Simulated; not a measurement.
# NaNiO2: which magnetic order is lowest, part 2 of 2

Aim: find out whether NaNiO2 carries moments, and which collinear order costs least.

Plane-wave spin-polarised DFT; first run at PBEsol with U = 6 eV on Ni d; each input names its own settings.

So far, largest site moment (μB): step 2 (start 1: ferro ++) 1.32; step 3 (order 2, typed as antiferro q=(0,1/2,0) +−+−) 1.33.

### 4. Order 3, typed as antiferro q=(0,1/2,1/2) +−+−

Level of this step: PBEsol with U = 6 eV on Ni d; plane-wave spin-polarised DFT, collinear, default PAW files, self-consistent single point.

The density is converged from the given moments; the state reached depends on that start.

To compare like with like, the orbital state of the lowest run so far is carried over.

This order needs a doubled cell of 16 atoms.

This run holds the same structure in another cell (c 10.679 → 11.092 Å, α 90.0 → 74.3°, β 90.0 → 97.8°).

Contents of input.yaml:

```yaml
crystal:
  lattice:
    - [2.998778031, 0.0, 0.0]
    - [-2.998778031, 5.1940359104, 0.0]
    - [-1.4993890155, 2.5970179552, 10.679021]
  atoms:
    - { symbol: Na, position: [0.33333333, 0.958333335, 0.75] }
    - { symbol: Na, position: [0.33333333, 0.458333335, 0.75] }
    - { symbol: Na, position: [0.66666667, 0.041666665, 0.25] }
    - { symbol: Na, position: [0.66666667, 0.541666665, 0.25] }
    - { symbol: Ni, position: [0.0, 0.0, 0.0], spin: 2.0 }
    - { symbol: Ni, position: [0.0, 0.5, 0.0], spin: -2.0 }
    - { symbol: Ni, position: [0.0, 0.75, 0.5], spin: 2.0 }
    - { symbol: Ni, position: [0.0, 0.25, 0.5], spin: -2.0 }
    - { symbol: O, position: [0.66666667, 0.715218665, 0.902896] }
    - { symbol: O, position: [0.66666667, 0.215218665, 0.902896] }
    - { symbol: O, position: [0.33333333, 0.284781335, 0.097104] }
    - { symbol: O, position: [0.33333333, 0.784781335, 0.097104] }
    - { symbol: O, position: [0.33333333, 0.131885335, 0.402896] }
    - { symbol: O, position: [0.33333333, 0.631885335, 0.402896] }
    - { symbol: O, position: [0.66666667, 0.868114665, 0.597104] }
    - { symbol: O, position: [0.66666667, 0.368114665, 0.597104] }
magnetization:
  spin_polarized: true
kpoints:
  mp_grid: { grid: [9, 9, 9] }
hamiltonian:
  xc: pbesol
  hubbard:
    occupation_matrices:
      a2_more:
        matrix:
          - [0.9955, 0.0, 0.0, 0.0, 0.0]
          - [0.0, 0.9411, 0.0, 0.0, -0.0397]
          - [0.0, 0.0, 0.9411, -0.0397, 0.0]
          - [0.0, 0.0, -0.0397, 0.9658, 0.0]
          - [0.0, -0.0397, 0.0, 0.0, 0.9658]
      a2_less:
        matrix:
          - [0.9962, 0.0, 0.0, 0.0, 0.0]
          - [0.0, 0.53, 0.0, 0.0, -0.3654]
          - [0.0, 0.0, 0.53, -0.3654, 0.0]
          - [0.0, 0.0, -0.3654, 0.7114, 0.0]
          - [0.0, -0.3654, 0.0, 0.0, 0.7114]
      a3_more:
        matrix:
          - [0.9955, 0.0, 0.0, 0.0, 0.0]
          - [0.0, 0.9411, 0.0, 0.0, 0.0397]
          - [0.0, 0.0, 0.9411, 0.0397, 0.0]
          - [0.0, 0.0, 0.0397, 0.9658, 0.0]
          - [0.0, 0.0397, 0.0, 0.0, 0.9658]
      a3_less:
        matrix:
          - [0.9962, 0.0, 0.0, 0.0, 0.0]
          - [0.0, 0.53, 0.0, 0.0, 0.3654]
          - [0.0, 0.0, 0.53, 0.3654, 0.0]
          - [0.0, 0.0, 0.3654, 0.7114, 0.0]
          - [0.0, 0.3654, 0.0, 0.0, 0.7114]
    sites:
      - { site: 4, l: d, u_eff: 6.0, starting_ns: [{ spin: up, occupation_matrix: a2_more }, { spin: down, occupation_matrix: a2_less }] }
      - { site: 5, l: d, u_eff: 6.0, starting_ns: [{ spin: up, occupation_matrix: a2_less }, { spin: down, occupation_matrix: a2_more }] }
      - { site: 6, l: d, u_eff: 6.0, starting_ns: [{ spin: up, occupation_matrix: a3_more }, { spin: down, occupation_matrix: a3_less }] }
      - { site: 7, l: d, u_eff: 6.0, starting_ns: [{ spin: up, occupation_matrix: a3_less }, { spin: down, occupation_matrix: a3_more }] }
    projectors: ortho-atomic
scf:
  occupations: { method: fermi_dirac, width: 0.1 }
  lower_state_search: "off"
checkpoint:
  write: ground.run
  compress: false
  write_wavefunctions: false
  write_every: 100000
```

Run with:

```console
$ dft run input.yaml --threads 4 --pin off --max-ram 8192MiB --backend cpu --events-out ev --progress --plain --runs-dir out
```

Numbers of over 12 decimals in the logs are rounded to 6 here.

Output:

```text
[...]
Crystal: 16 atoms, lattice volume = 166.334 Å³
Basis set: ecut = 420 eV, 3195 PW (Γ)
Bands: 99, of which v1, the nominal top of the filled ones, is band 78 counted from 1 (77 counted from 0)
Symmetry: 4 space group operations
[...]
k-points: 125 of 729 (time reversal used)
[...]
Starting moments: Σ|m| = 8 μB on 4 of 16 sites
[...]
Free energy (F): -33598.608824 eV
[...]
Internal energy: -33598.303464 eV  (E = F + TS)
E sigma→0 (E₀):  -33598.456144 eV
Entropy (-TS):   -0.305360 eV (-19.085 meV/atom)
Fermi energy:    8.266758 eV
[...]
--- Specified on-site occupations, and those of the state reported ---
  electrons in the specified blocks: 33.1532 specified, 33.1651 found
[...]
Occupation matrices written to <dir>
[key lines of the parts left out:]
SCF converged after 18 iterations
Magnetization: 0.0001 μB (78.0001 up, 77.9999 down)
```

Run time: 3 min. Hardware: 4 threads of Arm Neoverse V1, shared host; peak memory 3.2 GiB.

Site moment by atom:

| atom | site moment (μB) |
| --- | --- |
| Na1 | 0.00 |
| Na2 | 0.00 |
| Na3 | 0.00 |
| Na4 | 0.00 |
| Ni5 | 1.33 |
| Ni6 | -1.33 |
| Ni7 | 1.33 |
| Ni8 | -1.33 |
| O9 | 0.05 |
| O10 | -0.05 |
| O11 | 0.06 |
| O12 | -0.06 |
| O13 | 0.06 |
| O14 | -0.06 |
| O15 | -0.05 |
| O16 | 0.05 |

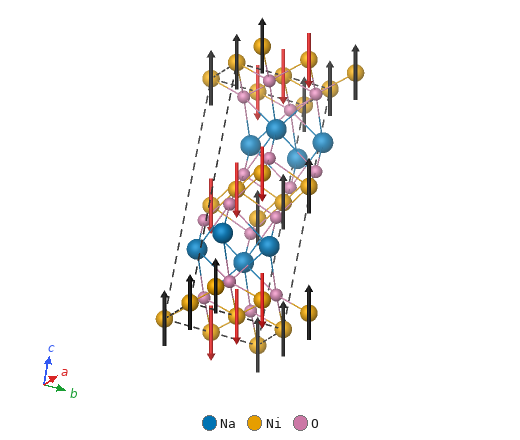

Site moment as arrows, the longest 1.33 μB. Up and down stand for the sign. Arrows give size and sign along the axis of quantisation, drawn up and down the page. The two directions have two colours. Bonds to atoms that aren't drawn are left out. 2×1×1 cells are drawn. Some periodic images of atoms are drawn too.

The run ends antiferromagnetic, with moments up to 1.33 μB, 10.8 meV an atom above the first run in free energy.

### 5. Start 4: antiferro +−

To compare like with like, the orbital state of the lowest run so far is carried over.

Contents of input.yaml:

```yaml
crystal:
  lattice:
    - [2.998778031, 0.0, 0.0]
    - [-1.4993890155, 2.5970179552, 0.0]
    - [0.0, 0.0, 10.679021]
  atoms:
    - { symbol: Na, position: [0.33333333, 0.66666667, 0.75] }
    - { symbol: Na, position: [0.66666667, 0.33333333, 0.25] }
    - { symbol: Ni, position: [0.0, 0.0, 0.0], spin: 2.0 }
    - { symbol: Ni, position: [0.0, 0.0, 0.5], spin: -2.0 }
    - { symbol: O, position: [0.66666667, 0.33333333, 0.902896] }
    - { symbol: O, position: [0.33333333, 0.66666667, 0.097104] }
    - { symbol: O, position: [0.33333333, 0.66666667, 0.402896] }
    - { symbol: O, position: [0.66666667, 0.33333333, 0.597104] }
magnetization:
  spin_polarized: true
kpoints:
  mp_grid: { grid: [10, 10, 2] }
hamiltonian:
  xc: pbesol
  hubbard:
    occupation_matrices:
      a2_more:
        matrix:
          - [0.9955, 0.0, 0.0, 0.0, 0.0]
          - [0.0, 0.9411, 0.0, 0.0, -0.0397]
          - [0.0, 0.0, 0.9411, -0.0397, 0.0]
          - [0.0, 0.0, -0.0397, 0.9658, 0.0]
          - [0.0, -0.0397, 0.0, 0.0, 0.9658]
      a2_less:
        matrix:
          - [0.9962, 0.0, 0.0, 0.0, 0.0]
          - [0.0, 0.53, 0.0, 0.0, -0.3654]
          - [0.0, 0.0, 0.53, -0.3654, 0.0]
          - [0.0, 0.0, -0.3654, 0.7114, 0.0]
          - [0.0, -0.3654, 0.0, 0.0, 0.7114]
      a3_more:
        matrix:
          - [0.9955, 0.0, 0.0, 0.0, 0.0]
          - [0.0, 0.9411, 0.0, 0.0, 0.0397]
          - [0.0, 0.0, 0.9411, 0.0397, 0.0]
          - [0.0, 0.0, 0.0397, 0.9658, 0.0]
          - [0.0, 0.0397, 0.0, 0.0, 0.9658]
      a3_less:
        matrix:
          - [0.9962, 0.0, 0.0, 0.0, 0.0]
          - [0.0, 0.53, 0.0, 0.0, 0.3654]
          - [0.0, 0.0, 0.53, 0.3654, 0.0]
          - [0.0, 0.0, 0.3654, 0.7114, 0.0]
          - [0.0, 0.3654, 0.0, 0.0, 0.7114]
    sites:
      - { site: 2, l: d, u_eff: 6.0, starting_ns: [{ spin: up, occupation_matrix: a2_more }, { spin: down, occupation_matrix: a2_less }] }
      - { site: 3, l: d, u_eff: 6.0, starting_ns: [{ spin: up, occupation_matrix: a3_less }, { spin: down, occupation_matrix: a3_more }] }
    projectors: ortho-atomic
scf:
  occupations: { method: fermi_dirac, width: 0.1 }
  lower_state_search: "off"
checkpoint:
  write: ground.run
  compress: false
  write_wavefunctions: false
  write_every: 100000
```

Output:

```text
[...]
Crystal: 8 atoms, lattice volume = 83.167 Å³
Basis set: ecut = 420 eV, 1559 PW (Γ)
Bands: 50, of which v1, the nominal top of the filled ones, is band 39 counted from 1 (38 counted from 0)
Symmetry: 12 space group operations
[...]
k-points: 28 of 200
[...]
Starting moments: Σ|m| = 4 μB on 2 of 8 sites
[...]
Free energy (F): -16799.359356 eV
[...]
Internal energy: -16799.223945 eV  (E = F + TS)
E sigma→0 (E₀):  -16799.291651 eV
Entropy (-TS):   -0.135411 eV (-16.926 meV/atom)
Fermi energy:    8.274513 eV
[...]
--- Specified on-site occupations, and those of the state reported ---
  electrons in the specified blocks: 16.5766 specified, 16.5776 found
[...]
Occupation matrices written to <dir>
[key lines of the parts left out:]
SCF converged after 18 iterations
Magnetization: -0.0000 μB (39.0000 up, 39.0000 down)
```

It took 5.8 s on 4 threads; peak memory 0.54 GiB; 22 s of CPU time.

The run ends antiferromagnetic, with moments up to 1.32 μB, 3.92 meV an atom above the first run in free energy.

### 6. Run 5 (antiferro q=(0,1/2,0) +−−+)

The shells start from the occupation matrices of the lowest run so far, in the hope that the orders share one orbital state.

This order needs a doubled cell of 16 atoms.

Contents of input.yaml:

```yaml
crystal:
  lattice:
    - [2.998778031, 0.0, 0.0]
    - [-2.998778031, 5.1940359104, 0.0]
    - [0.0, 0.0, 10.679021]
  atoms:
    - { symbol: Na, position: [0.33333333, 0.333333335, 0.75] }
    - { symbol: Na, position: [0.33333333, 0.833333335, 0.75] }
    - { symbol: Na, position: [0.66666667, 0.166666665, 0.25] }
    - { symbol: Na, position: [0.66666667, 0.666666665, 0.25] }
    - { symbol: Ni, position: [0.0, 0.0, 0.0], spin: 2.0 }
    - { symbol: Ni, position: [0.0, 0.5, 0.0], spin: -2.0 }
    - { symbol: Ni, position: [0.0, 0.0, 0.5], spin: -2.0 }
    - { symbol: Ni, position: [0.0, 0.5, 0.5], spin: 2.0 }
    - { symbol: O, position: [0.66666667, 0.166666665, 0.902896] }
    - { symbol: O, position: [0.66666667, 0.666666665, 0.902896] }
    - { symbol: O, position: [0.33333333, 0.333333335, 0.097104] }
    - { symbol: O, position: [0.33333333, 0.833333335, 0.097104] }
    - { symbol: O, position: [0.33333333, 0.333333335, 0.402896] }
    - { symbol: O, position: [0.33333333, 0.833333335, 0.402896] }
    - { symbol: O, position: [0.66666667, 0.166666665, 0.597104] }
    - { symbol: O, position: [0.66666667, 0.666666665, 0.597104] }
magnetization:
  spin_polarized: true
kpoints:
  mp_grid: { grid: [10, 5, 2] }
hamiltonian:
  xc: pbesol
  hubbard:
    occupation_matrices:
      a2_more:
        matrix:
          - [0.9955, 0.0, 0.0, 0.0, 0.0]
          - [0.0, 0.9411, 0.0, 0.0, -0.0397]
          - [0.0, 0.0, 0.9411, -0.0397, 0.0]
          - [0.0, 0.0, -0.0397, 0.9658, 0.0]
          - [0.0, -0.0397, 0.0, 0.0, 0.9658]
      a2_less:
        matrix:
          - [0.9962, 0.0, 0.0, 0.0, 0.0]
          - [0.0, 0.53, 0.0, 0.0, -0.3654]
          - [0.0, 0.0, 0.53, -0.3654, 0.0]
          - [0.0, 0.0, -0.3654, 0.7114, 0.0]
          - [0.0, -0.3654, 0.0, 0.0, 0.7114]
      a3_more:
        matrix:
          - [0.9955, 0.0, 0.0, 0.0, 0.0]
          - [0.0, 0.9411, 0.0, 0.0, 0.0397]
          - [0.0, 0.0, 0.9411, 0.0397, 0.0]
          - [0.0, 0.0, 0.0397, 0.9658, 0.0]
          - [0.0, 0.0397, 0.0, 0.0, 0.9658]
      a3_less:
        matrix:
          - [0.9962, 0.0, 0.0, 0.0, 0.0]
          - [0.0, 0.53, 0.0, 0.0, 0.3654]
          - [0.0, 0.0, 0.53, 0.3654, 0.0]
          - [0.0, 0.0, 0.3654, 0.7114, 0.0]
          - [0.0, 0.3654, 0.0, 0.0, 0.7114]
    sites:
      - { site: 4, l: d, u_eff: 6.0, starting_ns: [{ spin: up, occupation_matrix: a2_more }, { spin: down, occupation_matrix: a2_less }] }
      - { site: 5, l: d, u_eff: 6.0, starting_ns: [{ spin: up, occupation_matrix: a2_less }, { spin: down, occupation_matrix: a2_more }] }
      - { site: 6, l: d, u_eff: 6.0, starting_ns: [{ spin: up, occupation_matrix: a3_less }, { spin: down, occupation_matrix: a3_more }] }
      - { site: 7, l: d, u_eff: 6.0, starting_ns: [{ spin: up, occupation_matrix: a3_more }, { spin: down, occupation_matrix: a3_less }] }
    projectors: ortho-atomic
scf:
  occupations: { method: fermi_dirac, width: 0.1 }
  lower_state_search: "off"
checkpoint:
  write: ground.run
  compress: false
  write_wavefunctions: false
  write_every: 100000
```

Output:

```text
[...]
Crystal: 16 atoms, lattice volume = 166.334 Å³
Basis set: ecut = 420 eV, 3185 PW (Γ)
Bands: 99, of which v1, the nominal top of the filled ones, is band 78 counted from 1 (77 counted from 0)
Symmetry: 8 space group operations
[...]
k-points: 36 of 100
[...]
Starting moments: Σ|m| = 8 μB on 4 of 16 sites
[...]
Free energy (F): -33598.596424 eV
[...]
Internal energy: -33598.290864 eV  (E = F + TS)
E sigma→0 (E₀):  -33598.443644 eV
Entropy (-TS):   -0.305559 eV (-19.097 meV/atom)
Fermi energy:    8.261920 eV
[...]
--- Specified on-site occupations, and those of the state reported ---
  electrons in the specified blocks: 33.1532 specified, 33.1658 found
[...]
Occupation matrices written to <dir>
[key lines of the parts left out:]
SCF converged after 18 iterations
Magnetization: -0.0000 μB (78.0000 up, 78.0000 down)
```

It took 33 s on 4 threads; peak memory 1.4 GiB.

The run ends antiferromagnetic, with moments up to 1.33 μB, 11.6 meV an atom above the first run in free energy.

### 7. Start 6: antiferro q=(0,0,1/2) +−+−

To compare like with like, the orbital state of the lowest run so far is carried over.

This order needs a doubled cell of 16 atoms.

This run holds the same structure in another cell (b 5.998 → 2.999 Å, c 10.679 → 21.358 Å).

Contents of input.yaml:

```yaml
crystal:
  lattice:
    - [2.998778031, 0.0, 0.0]
    - [-1.4993890155, 2.5970179552, 0.0]
    - [0.0, 0.0, 21.358042]
  atoms:
    - { symbol: Na, position: [0.33333333, 0.66666667, 0.375] }
    - { symbol: Na, position: [0.33333333, 0.66666667, 0.875] }
    - { symbol: Na, position: [0.66666667, 0.33333333, 0.125] }
    - { symbol: Na, position: [0.66666667, 0.33333333, 0.625] }
    - { symbol: Ni, position: [0.0, 0.0, 0.0], spin: 2.0 }
    - { symbol: Ni, position: [0.0, 0.0, 0.5], spin: -2.0 }
    - { symbol: Ni, position: [0.0, 0.0, 0.25], spin: 2.0 }
    - { symbol: Ni, position: [0.0, 0.0, 0.75], spin: -2.0 }
    - { symbol: O, position: [0.66666667, 0.33333333, 0.451448] }
    - { symbol: O, position: [0.66666667, 0.33333333, 0.951448] }
    - { symbol: O, position: [0.33333333, 0.66666667, 0.048552] }
    - { symbol: O, position: [0.33333333, 0.66666667, 0.548552] }
    - { symbol: O, position: [0.33333333, 0.66666667, 0.201448] }
    - { symbol: O, position: [0.33333333, 0.66666667, 0.701448] }
    - { symbol: O, position: [0.66666667, 0.33333333, 0.298552] }
    - { symbol: O, position: [0.66666667, 0.33333333, 0.798552] }
magnetization:
  spin_polarized: true
kpoints:
  mp_grid: { grid: [10, 10, 1] }
hamiltonian:
  xc: pbesol
  hubbard:
    occupation_matrices:
      a2_more:
        matrix:
          - [0.9955, 0.0, 0.0, 0.0, 0.0]
          - [0.0, 0.9411, 0.0, 0.0, -0.0397]
          - [0.0, 0.0, 0.9411, -0.0397, 0.0]
          - [0.0, 0.0, -0.0397, 0.9658, 0.0]
          - [0.0, -0.0397, 0.0, 0.0, 0.9658]
      a2_less:
        matrix:
          - [0.9962, 0.0, 0.0, 0.0, 0.0]
          - [0.0, 0.53, 0.0, 0.0, -0.3654]
          - [0.0, 0.0, 0.53, -0.3654, 0.0]
          - [0.0, 0.0, -0.3654, 0.7114, 0.0]
          - [0.0, -0.3654, 0.0, 0.0, 0.7114]
      a3_more:
        matrix:
          - [0.9955, 0.0, 0.0, 0.0, 0.0]
          - [0.0, 0.9411, 0.0, 0.0, 0.0397]
          - [0.0, 0.0, 0.9411, 0.0397, 0.0]
          - [0.0, 0.0, 0.0397, 0.9658, 0.0]
          - [0.0, 0.0397, 0.0, 0.0, 0.9658]
      a3_less:
        matrix:
          - [0.9962, 0.0, 0.0, 0.0, 0.0]
          - [0.0, 0.53, 0.0, 0.0, 0.3654]
          - [0.0, 0.0, 0.53, 0.3654, 0.0]
          - [0.0, 0.0, 0.3654, 0.7114, 0.0]
          - [0.0, 0.3654, 0.0, 0.0, 0.7114]
    sites:
      - { site: 4, l: d, u_eff: 6.0, starting_ns: [{ spin: up, occupation_matrix: a2_more }, { spin: down, occupation_matrix: a2_less }] }
      - { site: 5, l: d, u_eff: 6.0, starting_ns: [{ spin: up, occupation_matrix: a2_less }, { spin: down, occupation_matrix: a2_more }] }
      - { site: 6, l: d, u_eff: 6.0, starting_ns: [{ spin: up, occupation_matrix: a3_more }, { spin: down, occupation_matrix: a3_less }] }
      - { site: 7, l: d, u_eff: 6.0, starting_ns: [{ spin: up, occupation_matrix: a3_less }, { spin: down, occupation_matrix: a3_more }] }
    projectors: ortho-atomic
scf:
  occupations: { method: fermi_dirac, width: 0.1 }
  lower_state_search: "off"
checkpoint:
  write: ground.run
  compress: false
  write_wavefunctions: false
  write_every: 100000
```

Output:

```text
[...]
Crystal: 16 atoms, lattice volume = 166.334 Å³
Basis set: ecut = 420 eV, 3131 PW (Γ)
Bands: 99, of which v1, the nominal top of the filled ones, is band 78 counted from 1 (77 counted from 0)
Symmetry: 12 space group operations
[...]
k-points: 14 of 100 (time reversal used)
[...]
Starting moments: Σ|m| = 8 μB on 4 of 16 sites
[...]
Free energy (F): -33598.751455 eV
[...]
Internal energy: -33598.497619 eV  (E = F + TS)
E sigma→0 (E₀):  -33598.624537 eV
Entropy (-TS):   -0.253836 eV (-15.865 meV/atom)
Fermi energy:    8.288398 eV
[...]
--- Specified on-site occupations, and those of the state reported ---
  electrons in the specified blocks: 33.1532 specified, 33.1543 found
[...]
Occupation matrices written to <dir>
[key lines of the parts left out:]
SCF converged after 18 iterations
Magnetization: 0.0000 μB (78.0000 up, 78.0000 down)
```

Elapsed: 12 s, on 4 threads; peak memory 0.85 GiB; 48 s of CPU time.

The run ends antiferromagnetic, with moments up to 1.32 μB, 1.87 meV an atom above the first run in free energy.

### 8. Ranking

Lowest of the starts tried; no proof of the ground state. Ranking, by row:

| typed order | final state | order kept | energy over the lowest (meV an atom) | energy (meV a magnetic atom) | largest moment (μB) | net moment (μB a cell) | atoms |
| --- | --- | --- | --- | --- | --- | --- | --- |
| ferro ++ | ferromagnetic | yes | 0 | 0 | 1.324 | 2 | 8 |
| antiferro q=(0,0,1/2) +-+- | antiferromagnetic | yes | 1.87 | 7.479 | 1.322 | 0 | 16 |
| antiferro +- | antiferromagnetic | yes | 3.916 | 15.66 | 1.319 | 0 | 8 |
| antiferro q=(0,1/2,0) +-+- | antiferromagnetic | yes | 9.909 | 39.63 | 1.331 | 0 | 16 |
| antiferro q=(0,1/2,1/2) +-+- | antiferromagnetic | yes | 10.78 | 43.14 | 1.33 | 0 | 16 |
| antiferro q=(0,1/2,0) +--+ | antiferromagnetic | yes | 11.56 | 46.24 | 1.329 | 0 | 16 |

### 9. Against a Heisenberg model

Couplings from a run on the lowest state (constrained moments), the nearest shells, then any above a tenth of the largest J:

| pair | distance (Å) | mean J (meV) | range within the shell (meV) |
| --- | --- | --- | --- |
| Ni–Ni | 3.00 | 3.56 | 0 |
| Ni–Ni | 5.19 | 0.0225 | 0 |
| Ni–Ni | 5.34 | 2.01 | 0 |
| Ni–Ni | 6.00 | 3.77 | 0 |
| Ni–Ni | 6.12 | 0.270 | 0 |
| Ni–Ni | 7.45 | -0.00325 | 0 |
| Ni–Ni | 7.93 | -0.0232 | 0 |
| Ni–Ni | 8.03 | 0.0034 | 0 |

With E = −Σ J e·e over ordered pairs, summed pair by pair out to 11.88 Å, the orders cost (meV a magnetic atom):

| typed order | self-consistent | from the couplings |
| --- | --- | --- |
| ferro ++ | 0.0 | 0.0 |
| antiferro q=(0,0,1/2) +-+- | 7.5 | 7.1 |
| antiferro +- | 15.7 | 14.2 |
| antiferro q=(0,1/2,0) +-+- | 39.6 | 32.6 |
| antiferro q=(0,1/2,1/2) +-+- | 43.1 | 35.7 |
| antiferro q=(0,1/2,0) +--+ | 46.2 | 38.7 |

### 10. Outcome

| Quantity | Value |
| --- | --- |
| lowest state found | ferromagnetic (typed ferro ++) |
| largest site moment in that state | 1.32 μB |
| net moment a cell in that state | 2 μB |
| next state | antiferromagnetic, 7.48 meV a magnetic atom higher |

In words: Of the runs that finished, the ferromagnetic state from the start «ferro ++» lies lowest, with moments up to 1.32 μB, 7.5 meV a magnetic atom below the next, an antiferromagnetic state. The moments on Ni change by no more than 1 % between the orders, so they keep their size. The couplings rank the orders as the self-consistent runs do; the largest miss is 7.55 meV, on an order at 46.2 meV. These are free energies at a smearing of 0.1 eV; extrapolated to zero width the step to the next state is 8.80 meV a magnetic atom.

What this leaves open: The k meshes of the cells are not all equivalent, which blurs small differences. Only free energies at a smearing of 0.1 eV are compared; with states at the Fermi level the differences shift at zero width. Only 6 distinct end states were reached, which is no proof of the ground state: further patterns and wavevectors are not in the ranking. The cell is a computed entry of a database, at its computed volume; whether it is the phase that this substance takes at low temperature was not checked, so the results belong to this structure alone. This state has no gap, for one spin at least. Whether the real crystal is a metal was not checked: correlation or a distortion that this level or cell lacks can open a gap in such compounds, and a U can create order in a metal.

[Logs and program files are shortened in this print: banners, set-up blocks, solver, clock and traceback lines can be left out without a mark of their own.]

[Logs are printed without paths, hosts, clocks, repeated set-up lines and the standing remarks that a program may print on its own settings, such as how far it seeks lower states.]

[Hosts, paths, dates, database ids (printed as entryN), source tags and the programs' standing remarks are cut or masked in the printed files.]

[Where a cell is said to come from a database of computed structures, the database is the Materials Project.]
